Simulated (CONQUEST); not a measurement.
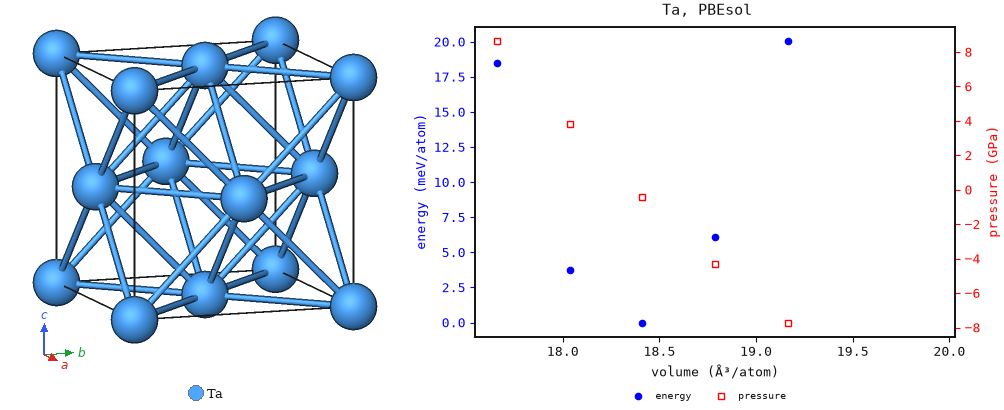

The picture above shows the energy and pressure against volume for Ta, space group Fm-3m (No. 225). The conventional cell is drawn beside the plot.

The given structure:
```cif
data_structure
_symmetry_space_group_name_H-M 'P 1'
_symmetry_Int_Tables_number 1
_cell_length_a 2.9840
_cell_length_b 2.9840
_cell_length_c 4.2200
_cell_angle_alpha 90.000
_cell_angle_beta 90.000
_cell_angle_gamma 90.000
_cell_volume 37.58
loop_
_atom_site_label
_atom_site_type_symbol
_atom_site_fract_x
_atom_site_fract_y
_atom_site_fract_z
_atom_site_occupancy
Ta1 Ta 0.00000 0.00000 0.00000 1
Ta2 Ta 0.50000 0.50000 0.50000 1
```

How it was computed, with CONQUEST 1.3: DFT in numerical atomic orbitals with pseudopotentials, no spin polarisation; energies at scaled volumes of the given cell, shape and fractions fixed, counted from the fit's minimum, third-order Birch-Murnaghan fit. Level: PBEsol.

- k mesh: 9×9×6
- occupations: Fermi–Dirac
- smearing width: 0.05 eV
- potentials: PseudoDojo NC PBEsol
- program settings: basis DZP, grid points 32,32,40

The points at volume 19.54 Å³/atom and 19.92 Å³/atom are left out of the plot. What values does the calculation give there?

```csv
volume (Å³/atom),energy (meV/atom),pressure (GPa)
19.54,42.44,-11.59
19.92,72.90,-14.27
```

Cost: the PBEsol equation of state behind this needed 5.3 min of wall time on one thread of AMD EPYC 9R45 (Zen 5). The host was shared with other jobs.
